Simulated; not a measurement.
# YRh (Pm-3m): test of the smearing width from a Python script

Wanted for YRh (Pm-3m): a test of the smearing width.

Program: the Python package of the program. Level of theory: DFT PBEsol, plane waves, PAW. These are calculated values, not measurements.

**1. The structure**

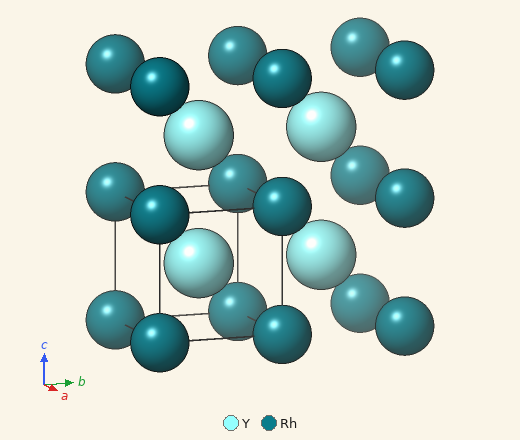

The starting structure, viewed slightly off an axis; yttrium teal, rhodium blue. 1×2×2 cells are drawn. Atoms on cell faces are repeated.

The script reads yrh.extxyz:

```xyz
2
Lattice="3.407 0.0 0.0 0.0 3.407 0.0 0.0 0.0 3.407" Properties=species:S:1:pos:R:3 pbc="T T T"
Y     1.70350000    1.70350000    1.70350000
Rh    0.00000000    0.00000000    0.00000000
```

**2. Script**

yrh.py reads:

```python
import warnings

import dft
from tabulate import tabulate

warnings.simplefilter("ignore", dft.DeckWarning)

xtal = dft.Crystal.from_extxyz("yrh.extxyz")

base = (
    xtal.calculation()
    .kpoints(density=3.4)
    .functional("PBEsol")
    .forces()
    .stress()
)

rows = []
for value in [0.5, 0.3, 0.2, 0.1]:
    rep = base.occupations("gaussian", width=value).run(threads=1).report
    rows.append((value, rep["free_energy_ev"] / len(rep["lattice"]["sites"]), rep["n_iterations"], sum(rep["stress_gpa"][i][i] for i in range(3)) / 3, max(abs(f) for row in rep["forces_ev_ang"] for f in row), rep["n_kpoints"]))

print(tabulate(rows, headers=["width (eV)", "F/atom (eV)", "iterations", "P (GPa)", "max force (eV/A)", "k-points"], floatfmt=".4f", tablefmt="github"))

for row in rows[:-1]:
    shift = 1000 * (row[1] - rows[-1][1])
    print(f"{row[0]}: {shift:+.2f} meV/atom" + ("  (within 1 meV)" if abs(shift) < 1 else ""))
```

**3. The input behind the calls**

The engine receives this input (first run):

```yaml
crystal:
  lattice:
    - [3.407, 0.0, 0.0]
    - [0.0, 3.407, 0.0]
    - [0.0, 0.0, 3.407]
  atoms:
    - { symbol: "Y", position: [0.5, 0.5, 0.5] }
    - { symbol: Rh, position: [0.0, 0.0, 0.0] }
kpoints:
  mp_grid:
    kspacing: 0.29411764705882354
hamiltonian:
  xc: pbesol
scf:
  occupations:
    method: gaussian
    width: 0.5
output:
  forces: true
  stress: true
```

**4. Launch**

On the command line:

```bash
$ python yrh.py
```

The log of the run:

```text
|   width (eV) |   F/atom (eV) |   iterations |   P (GPa) |   max force (eV/A) |   k-points |
|--------------|---------------|--------------|-----------|--------------------|------------|
|       0.5000 |    -5067.7486 |            6 |   -2.3904 |             0.0000 |         20 |
|       0.3000 |    -5067.7363 |            6 |   -2.4847 |             0.0000 |         20 |
|       0.2000 |    -5067.7326 |            6 |   -2.4711 |             0.0000 |         20 |
|       0.1000 |    -5067.7295 |            6 |   -2.4313 |             0.0000 |         20 |
0.5: -19.09 meV/atom
0.3: -6.79 meV/atom
0.2: -3.10 meV/atom
```

Run time: 3.1 s. Hardware: 1 thread, shared host.

**5. What changed from run to run**

The engine's inputs for the other runs:

Run 2, against run 1:

```diff
@@ -17 +17 @@
-    width: 0.5
+    width: 0.3
```

Run 3, against run 1:

```diff
@@ -17 +17 @@
-    width: 0.5
+    width: 0.2
```

Run 4, against run 1:

```diff
@@ -17 +17 @@
-    width: 0.5
+    width: 0.1
```

Lines on the test bed's own set-up are left out of the output.

**6. The runs side by side**

The 4 runs, in the order started:

```csv
run,width (eV),energy from run 4 (meV/atom),the same at zero width (meV/atom),pressure (GPa),SCF cycles,CPU time (s)
1,0.5,-19.09,1.61,-2.39,6,0.62
2,0.3,-6.79,-1.93,-2.48,6,0.49
3,0.2,-3.10,-1.03,-2.47,6,0.48
4,0.1,0.00,0.00,-2.43,6,0.48
```

Energies are free energies F = E - TS of the smeared occupations. 

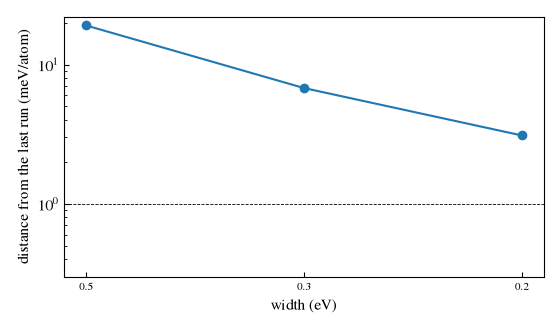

How far each run lies from the last one; the dashed line marks 1 meV/atom.

**7. What came out**

```
                              quantity           value
                         runs compared               4
       last run but one, from the last  -3.10 meV/atom
within 5 meV/atom of the last run from             0.2
```

Going from 0.1 to 0.5 eV changes F by -19.1 meV an atom. With this scheme F falls roughly as the square of the width; the report's estimate for zero width (energy_sigma0_ev) moves by only +1.6 meV. The pressure moves from -2.43 to -2.39 GPa. What to keep in mind:
- The free energy holds a sizeable smearing term, which stands for no physical temperature.
- Forces vanish by symmetry here and test nothing.
- The narrowest width needs the finest mesh, so the last row is no converged reference.
- Pressure is positive in compression.
